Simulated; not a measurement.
# Relaxation around Si on the O site in MgO

Si on the O site in MgO, a crystal with space group Fm3̄m: charge state −2, in a supercell of 54 atoms. The atoms were relaxed with r²SCAN.

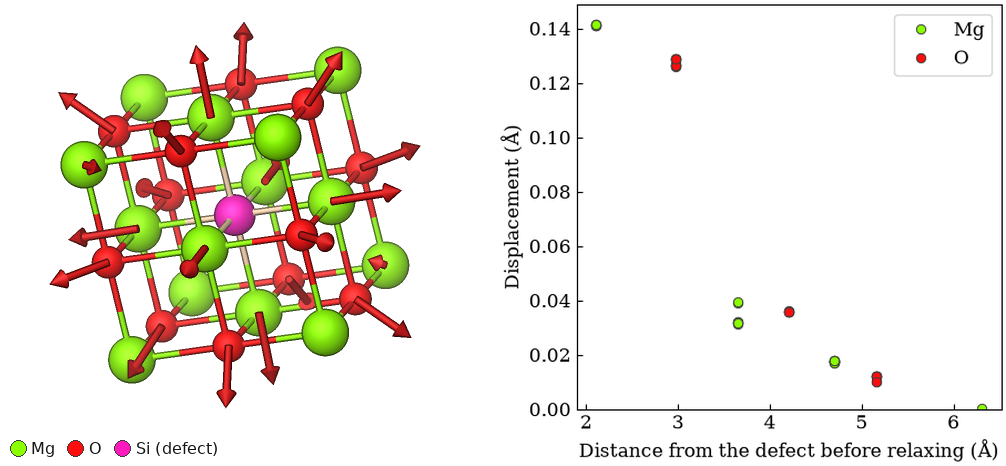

Left: the surroundings of the defect before relaxing, with arrows 11 times as long as the displacements. Right: how far each other atom moves.

The nearest neighbours of the Si atom are six Mg. Their distance from it grows from 2.10 to 2.24 Å on average. The largest displacement of another atom is 0.14 Å; beyond 4.5 Å, half the shortest distance between a defect and its periodic image, no atom moves by more than 0.02 Å.

Measured cost: 74 s on 4 threads of Arm Neoverse V1, shared host (relaxation of atoms, r2SCAN, Mg27SiO26, 54 atoms, charge -2, k-mesh 1×1×1, cutoff 500 eV).
